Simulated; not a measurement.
**C₂H₇GaS: geometry relaxation (part 1 of 2)**

System: C₂H₇GaS.
Method: RKS PBE0-D4/def2-TZVP.

The geometry is a transition state displaced along its imaginary mode. The reaction was set up to form C2–H5 and to break Ga1–C2 and S4–H5 (atoms counted from 1 in the order of the input); sticks are drawn by distance alone. Figures and captions count atoms from 1; the log counts them from 0 in places.

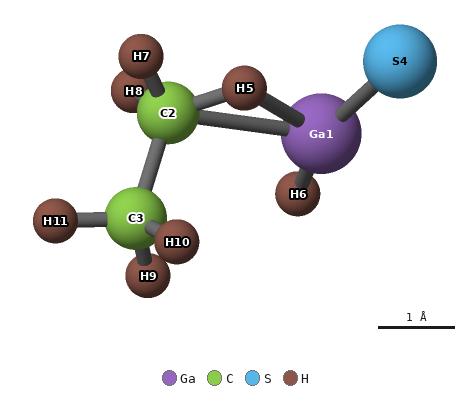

**Figure 1.** The starting structure (ball-and-stick view, seen at a tilt; atoms are numbered from 1 in the order of the input). Sticks mark near contacts. Bond lengths as drawn: C–C 1.53 Å, C–Ga 2.32 Å, C–H 1.09 to 1.12 Å, Ga–H 1.57 to 1.81 Å and Ga–S 2.06 Å.

### Input
```yaml
crystal:
  periodic: [false, false, false]
  atoms:
    - {symbol: Ga, position_ang: [-0.720237, 0.181746, 1.731840]}
    - {symbol: C, position_ang: [0.642926, -0.301430, -0.077936]}
    - {symbol: C, position_ang: [-0.210834, -0.015474, -1.314175]}
    - {symbol: S, position_ang: [0.397738, 1.822366, 2.296722]}
    - {symbol: H, position_ang: [0.720120, 0.501441, 0.684340]}
    - {symbol: H, position_ang: [-1.863673, -0.889270, 1.694832]}
    - {symbol: H, position_ang: [1.698555, -0.106923, -0.267971]}
    - {symbol: H, position_ang: [0.617714, -1.382876, 0.192975]}
    - {symbol: H, position_ang: [-1.239462, -0.385381, -1.237567]}
    - {symbol: H, position_ang: [-0.260005, 1.057716, -1.493874]}
    - {symbol: H, position_ang: [0.217157, -0.481817, -2.209086]}
basis:
  gaussian: {orbitals: def2-TZVP}
hamiltonian: {xc: pbe0, dispersion: d4}
relax: {f_tol: 0.005, max_steps: 200}
```

Hardware: 8 threads of Intel Xeon @ 2.50GHz, 31 GiB of memory available, shared host.

Launched with:
```bash
dft run in.yaml --threads 8 --pin off --events-out ev --progress --plain --max-ram 19148MiB
```

### What the program printed
```
Functional definition: PBE0
  name "PBE0"
  cite "Adamo & Barone, J. Chem. Phys. 110, 6158 (1999) doi:10.1063/1.478522"
  cite "Perdew, Burke & Ernzerhof, Phys. Rev. Lett. 77, 3865 (1996) doi:10.1103/PhysRevLett.77.3865"
  parent pbe
  parameter a = 0.25
  parameter kappa = 0.804
  parameter beta = 0.06672455060314922
  exchange = (1 - a)*pbe_x(kappa = kappa, mu = beta*pi^2/3) + a*exact_x
  correlation = pbe_c(beta = beta)
1352 factors; their error is unknown
mean field evaluation 1: about -65380.3722 eV, gradient 6.1e1 eV
mean field evaluation 2: about -65373.0864 eV, gradient 8.2e1 eV
mean field evaluation 4: about -65388.4963 eV, gradient 5.6e0 eV
mean field evaluation 8: about -65388.5739 eV, gradient 5.5e-2 eV
mean field evaluation 16: about -65388.7706 eV, gradient 8.5e-5 eV
mean field -65388.77056414 eV, -2402.9929961316 hartree, gradient 2.2e-5 eV, S^2 0.000000; 0 other end points of the search recorded, 0 dependent functions left out
the calculation of the forces begins
reference -65388.77059473 eV, -2402.9929972558 hartree; 33, 33 occupied and 156, 156 virtual orbitals, 1352 factors
relax step   1: F+E_penalty+E_count = -65388.97671279 eV  Δ(F+E_penalty+E_count) = +0.000e0 eV  max|allowed force component| = 1.646e0 eV/Å  Δτ_max = 0.0000 Å  (29 SCF iters, accepted)
these checks for a lower state are left out or cut short: starts, cluster_reference, orbital_swaps, neighbouring_geometries, increment
1352 factors; their error is unknown
mean field -65389.19859163 eV, -2403.0087258517 hartree, gradient 1.4e-5 eV, S^2 0.000000; 0 other end points of the search recorded, 0 dependent functions left out
[... from here on the field's lines of each further geometry are left out, up to the last ...]
relax step   2: F+E_penalty+E_count = -65389.39896050 eV  Δ(F+E_penalty+E_count) = -4.222e-1 eV  max|allowed force component| = 9.948e-1 eV/Å  Δτ_max = 0.1968 Å  (32 SCF iters, accepted)
relax step   3: F+E_penalty+E_count = -65389.77759029 eV  Δ(F+E_penalty+E_count) = -3.786e-1 eV  max|allowed force component| = 5.410e-1 eV/Å  Δτ_max = 0.1955 Å  (31 SCF iters, accepted)
relax step   4: F+E_penalty+E_count = -65389.94755101 eV  Δ(F+E_penalty+E_count) = -1.700e-1 eV  max|allowed force component| = 2.530e-1 eV/Å  Δτ_max = 0.1989 Å  (32 SCF iters, accepted)
relax step   5: F+E_penalty+E_count = -65390.01711979 eV  Δ(F+E_penalty+E_count) = -6.957e-2 eV  max|allowed force component| = 1.789e-1 eV/Å  Δτ_max = 0.1999 Å  (32 SCF iters, accepted)
relax step   6: F+E_penalty+E_count = -65390.03566108 eV  Δ(F+E_penalty+E_count) = -1.854e-2 eV  max|allowed force component| = 2.630e-1 eV/Å  Δτ_max = 0.1998 Å  (31 SCF iters, accepted)
relax step   7: F+E_penalty+E_count = -65390.03835683 eV  Δ(F+E_penalty+E_count) = -2.696e-3 eV  max|allowed force component| = 1.875e-1 eV/Å  Δτ_max = 0.0646 Å  (31 SCF iters, accepted)
relax step   8: F+E_penalty+E_count = -65390.04483620 eV  Δ(F+E_penalty+E_count) = -6.479e-3 eV  max|allowed force component| = 3.570e-2 eV/Å  Δτ_max = 0.0878 Å  (31 SCF iters, accepted)
relax step   9: F+E_penalty+E_count = -65390.04587694 eV  Δ(F+E_penalty+E_count) = -1.041e-3 eV  max|allowed force component| = 5.596e-3 eV/Å  Δτ_max = 0.0424 Å  (32 SCF iters, accepted)
relax step  10: F+E_penalty+E_count = -65390.04125957 eV  Δ(F+E_penalty+E_count) = +4.617e-3 eV  max|allowed force component| = 2.927e-1 eV/Å  Δτ_max = 0.1954 Å  (31 SCF iters, rejected (line search))
relax step  11: F+E_penalty+E_count = -65390.04671450 eV  Δ(F+E_penalty+E_count) = -8.376e-4 eV  max|allowed force component| = 1.836e-2 eV/Å  Δτ_max = 0.0441 Å  (32 SCF iters, accepted)
relax step  12: F+E_penalty+E_count = -65390.04793286 eV  Δ(F+E_penalty+E_count) = -1.218e-3 eV  max|allowed force component| = 7.522e-2 eV/Å  Δτ_max = 0.0976 Å  (32 SCF iters, accepted)
relax step  13: F+E_penalty+E_count = -65390.04866074 eV  Δ(F+E_penalty+E_count) = -7.279e-4 eV  max|allowed force component| = 5.470e-2 eV/Å  Δτ_max = 0.0517 Å  (32 SCF iters, accepted)
relax step  14: F+E_penalty+E_count = -65390.04925576 eV  Δ(F+E_penalty+E_count) = -5.950e-4 eV  max|allowed force component| = 2.624e-2 eV/Å  Δτ_max = 0.0389 Å  (32 SCF iters, accepted)
relax step  15: F+E_penalty+E_count = -65390.04973262 eV  Δ(F+E_penalty+E_count) = -4.769e-4 eV  max|allowed force component| = 2.123e-2 eV/Å  Δτ_max = 0.0604 Å  (32 SCF iters, accepted)
relax step  16: F+E_penalty+E_count = -65390.04991331 eV  Δ(F+E_penalty+E_count) = -1.807e-4 eV  max|allowed force component| = 4.586e-2 eV/Å  Δτ_max = 0.0696 Å  (32 SCF iters, accepted)
relax step  17: F+E_penalty+E_count = -65390.05003576 eV  Δ(F+E_penalty+E_count) = -1.224e-4 eV  max|allowed force component| = 2.759e-2 eV/Å  Δτ_max = 0.0026 Å  (33 SCF iters, accepted)
relax step  18: F+E_penalty+E_count = -65390.05012064 eV  Δ(F+E_penalty+E_count) = -8.488e-5 eV  max|allowed force component| = 2.795e-3 eV/Å  Δτ_max = 0.0105 Å  (32 SCF iters, accepted)
relax step  19: F+E_penalty+E_count = -65390.05015882 eV  Δ(F+E_penalty+E_count) = -3.818e-5 eV  max|allowed force component| = 2.625e-3 eV/Å  Δτ_max = 0.0210 Å  (31 SCF iters, accepted)
relax step  20: F+E_penalty+E_count = -65390.05017670 eV  Δ(F+E_penalty+E_count) = -1.787e-5 eV  max|allowed force component| = 5.227e-3 eV/Å  Δτ_max = 0.0269 Å  (32 SCF iters, accepted)
the calculation of the forces begins
reference -65389.87504937 eV, -2403.0335852152 hartree; 33, 33 occupied and 156, 156 virtual orbitals, 1352 factors
relax step  21: F+E_penalty+E_count = -65390.05017981 eV  Δ(F+E_penalty+E_count) = -3.118e-6 eV  max|allowed force component| = 2.264e-3 eV/Å  Δτ_max = 0.0013 Å  (33 SCF iters, accepted)
1352 factors; their error is unknown
mean field evaluation 160: about -65389.6802 eV, gradient 1.6e-4 eV
```

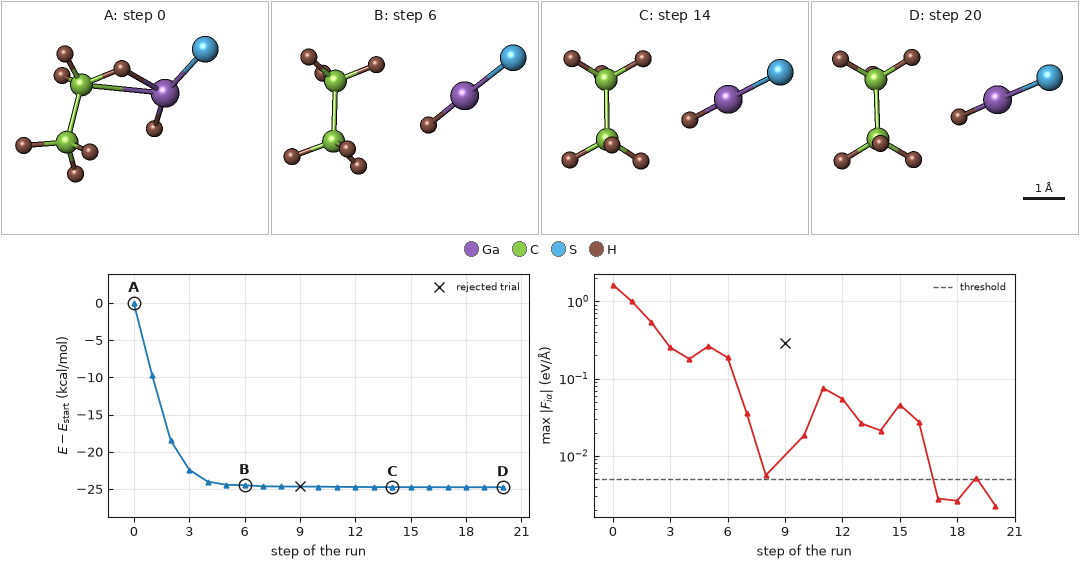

**Figure 2.** Frames of the relaxation (ball-and-stick view, seen at a tilt) above the curves, on which the letters mark them (the first geometry is step 0 here and step 1 in the log).

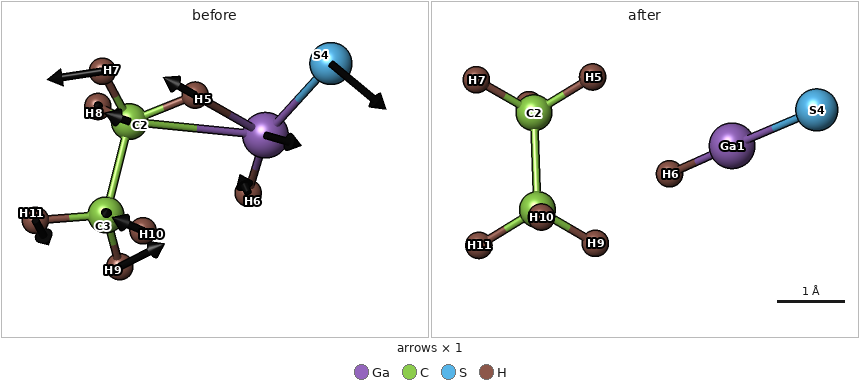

**Figure 3.** Before (left) and after (right) the relaxation, at one scale (ball-and-stick view, seen at a tilt). The black arrows give the displacements, at true length. The atom that moves furthest after the best rigid fit is S4 (1.15 Å). Largest moves by element: S 1.15 Å, H 0.89 Å, Ga 0.67 Å, C 0.45 Å. Among the contacts that change: Ga1–H5 1.809 → 3.048 Å, Ga1–C2 2.317 → 3.429 Å, Ga1–S4 2.064 → 2.006 Å, Ga1–H6 1.567 → 1.533 Å. Bonds break: Ga1–C2 (2.32 → 3.43 Å), Ga1–H5 (1.81 → 3.05 Å). Among the angles that change: H5–C2–H7 85.6° → 107.1°, S4–Ga1–H6 160.9° → 178.4°, H5–C2–H8 122.4° → 108.3°. The energy falls by 24.8 kcal/mol in 20 geometry steps. The largest force component goes from 1.6 to 0.0023 eV/Å. The line search rejected the trial step at point 9 (counted from 0) and went back. (Atoms are counted from 1 in the order of the input.)

```
mean field -65389.87501625 eV, -2403.0335839982 hartree, gradient 2.5e-5 eV, S^2 0.000000; 1 other end points of the search recorded, 0 dependent functions left out
the calculation of the forces begins
reference -65389.87504937 eV, -2403.0335852152 hartree; 33, 33 occupied and 156, 156 virtual orbitals, 1352 factors
Total energy: -65390.05021293 eV, -2403.0400223574 hartree
Atom 0 at    -1.157705     0.268904     2.219298 Å, force     0.000420     0.000422     0.000011 eV/Å
Atom 1 at     0.965839    -0.409663    -0.385674 Å, force     0.000798     0.000595     0.000525 eV/Å
Atom 2 at    -0.127018     0.096079    -1.310764 Å, force    -0.002264     0.000515    -0.000383 eV/Å
Atom 3 at    -0.566287     2.124688     2.699204 Å, force    -0.000626    -0.001577    -0.000341 eV/Å
Atom 4 at     1.249012     0.348194     0.350336 Å, force    -0.000338    -0.000520    -0.000559 eV/Å
Atom 5 at    -1.638259    -1.147889     1.883552 Å, force     0.000275     0.001062     0.000400 eV/Å
Atom 6 at     1.868212    -0.669952    -0.943485 Å, force    -0.000798    -0.000355     0.000209 eV/Å
Atom 7 at     0.655817    -1.311613     0.151645 Å, force     0.000056     0.000341     0.000070 eV/Å
Atom 8 at    -1.034526     0.373683    -0.764636 Å, force     0.001860    -0.000722    -0.000629 eV/Å
Atom 9 at     0.195729     0.987185    -1.852690 Å, force    -0.000202    -0.000845     0.000261 eV/Å
Atom 10 at    -0.410816    -0.659517    -2.046686 Å, force     0.000818     0.001085     0.000435 eV/Å
Dipole moment:    -0.160897    -0.711898    -0.278934 e Å
```

### Trajectory as extended XYZ (Å, eV, eV/Å), 21 frames, from step=1 to step=21
```
11
Properties=species:S:1:pos:R:3:forces:R:3 step=1 energy=-65388.97671
Ga   -0.7202    0.1817    1.7318   -0.7237   0.3402   1.0368
C     0.6429   -0.3014   -0.0779    0.4386  -1.4571  -1.6463
C    -0.2108   -0.0155   -1.3142    0.1323   0.0613  -0.0074
S     0.3977    1.8224    2.2967   -0.3714   0.2773   0.6324
H     0.7201    0.5014    0.6843   -0.2657  -0.0488   0.0910
H    -1.8637   -0.8893    1.6948    0.3851   0.1631  -0.1810
H     1.6986   -0.1069   -0.2680    0.3891  -0.2709  -0.5245
H     0.6177   -1.3829    0.1930   -0.0428   0.7724   0.3170
H    -1.2395   -0.3854   -1.2376    0.1007   0.0287   0.1700
H    -0.2600    1.0577   -1.4939   -0.0253   0.0940  -0.0533
H     0.2172   -0.4818   -2.2091   -0.0170   0.0398   0.1654
11
Properties=species:S:1:pos:R:3:forces:R:3 step=2 energy=-65389.39896
Ga   -0.7330    0.2396    1.8037   -0.4401   0.5843   0.9948
C     0.6731   -0.3376   -0.1329    0.8008  -0.0793  -0.6102
C    -0.2047   -0.0197   -1.3350    0.0174  -0.0499   0.0728
S     0.3080    1.8964    2.4554   -0.4228  -0.2424   0.1621
H     0.7089    0.4691    0.6472   -0.2061  -0.4777  -0.3123
H    -1.8111   -0.8753    1.6679    0.2826   0.1014  -0.1506
H     1.7361   -0.1753   -0.3552    0.0358  -0.2997  -0.3477
H     0.6039   -1.3840    0.2078   -0.0905   0.4268   0.1506
H    -1.2307   -0.3836   -1.2184    0.0596   0.0294   0.0543
H    -0.2528    1.0573   -1.5058    0.0281  -0.0020  -0.0235
H     0.2024   -0.4869   -2.2344   -0.0648   0.0091   0.0098
11
Properties=species:S:1:pos:R:3:forces:R:3 step=3 energy=-65389.77759
Ga   -0.8002    0.3238    1.9499   -0.5410  -0.0995   0.3770
C     0.7425   -0.3606   -0.2085    0.4339   0.4395   0.3325
C    -0.1919   -0.0272   -1.3553    0.0485  -0.0742  -0.0194
S     0.1992    1.9493    2.6089   -0.0645   0.1572   0.2181
H     0.6933    0.4163    0.5983    0.1054  -0.4504  -0.4999
H    -1.7611   -0.8597    1.6386    0.2468   0.1942  -0.0112
H     1.8068   -0.2586   -0.4755   -0.2805  -0.1978  -0.1118
H     0.5936   -1.3592    0.2178    0.0406   0.0634  -0.1405
H    -1.2157   -0.3763   -1.1828    0.0866   0.0224   0.0333
H    -0.2339    1.0517   -1.5223    0.0406  -0.0439  -0.0508
H     0.1673   -0.4995   -2.2689   -0.1164  -0.0109  -0.1272
11
Properties=species:S:1:pos:R:3:forces:R:3 step=4 energy=-65389.94755
Ga   -0.9059    0.3888    2.1053   -0.0662   0.1287   0.1614
C     0.7951   -0.3754   -0.2639    0.1428   0.1699   0.2530
C    -0.1717   -0.0382   -1.3832   -0.0214  -0.0136  -0.0450
S     0.0935    2.0111    2.7633   -0.1136  -0.0343   0.0703
H     0.7335    0.3632    0.5578    0.0652  -0.1696  -0.2265
H    -1.7466   -0.8216    1.6740    0.0169   0.0090   0.0069
H     1.8435   -0.3105   -0.5741   -0.1130  -0.0679  -0.0670
H     0.6287   -1.3713    0.1564    0.0547  -0.0286  -0.1070
H    -1.1932   -0.3655   -1.1603    0.0714   0.0394   0.0147
H    -0.2025    1.0394   -1.5583    0.0213  -0.0178  -0.0608
H     0.1256   -0.5200   -2.3169   -0.0579  -0.0150   0.0000
11
Properties=species:S:1:pos:R:3:forces:R:3 step=5 energy=-65390.01712
Ga   -1.0135    0.4331    2.2401   -0.1453  -0.1789  -0.0263
C     0.8571   -0.3901   -0.3251    0.0254   0.0352   0.0244
C    -0.1488   -0.0369   -1.4070   -0.0241  -0.0061  -0.0447
S    -0.0451    2.0630    2.8977   -0.0140   0.0486   0.0444
H     0.7937    0.3036    0.5238    0.0652  -0.0034  -0.0654
H    -1.7967   -0.8179    1.7794    0.0990   0.1601   0.0520
H     1.8877   -0.3182   -0.6854   -0.0683  -0.0073   0.0095
H     0.7087   -1.4029    0.0577    0.0260  -0.0409  -0.0571
H    -1.1749   -0.2594   -1.0956    0.0391   0.0291  -0.0072
H    -0.1052    1.0256   -1.6593    0.0193  -0.0328   0.0043
H     0.0370   -0.5998   -2.3262   -0.0221  -0.0035   0.0660
11
Properties=species:S:1:pos:R:3:forces:R:3 step=6 energy=-65390.03566
Ga   -1.1118    0.4489    2.3241    0.1106   0.2073   0.0826
C     0.9146   -0.4069   -0.3812   -0.1476  -0.0288   0.1480
C    -0.1380   -0.0330   -1.4071   -0.0062   0.0279   0.0855
S    -0.2060    2.1072    3.0076   -0.0472  -0.0740  -0.0295
H     0.9155    0.2750    0.4810   -0.0568  -0.1117  -0.0685
H    -1.8280   -0.8037    1.8356   -0.0717  -0.1362  -0.0581
H     1.9113   -0.3409   -0.8029    0.2630  -0.0060  -0.1267
H     0.7800   -1.4344   -0.0300    0.0098   0.0625   0.0760
H    -1.1516   -0.1381   -1.0104   -0.0166   0.0255   0.0118
H    -0.0127    1.0010   -1.7301   -0.0402   0.0356  -0.0636
H    -0.0733   -0.6749   -2.2865    0.0029  -0.0021  -0.0576
```

Cost: the PBE0-D4/def2-TZVP run behind this (11 atoms in its input) took 51 s of wall time on 8 threads of Intel Xeon Platinum 8259CL. The machine was shared with other jobs. The program was a development build.
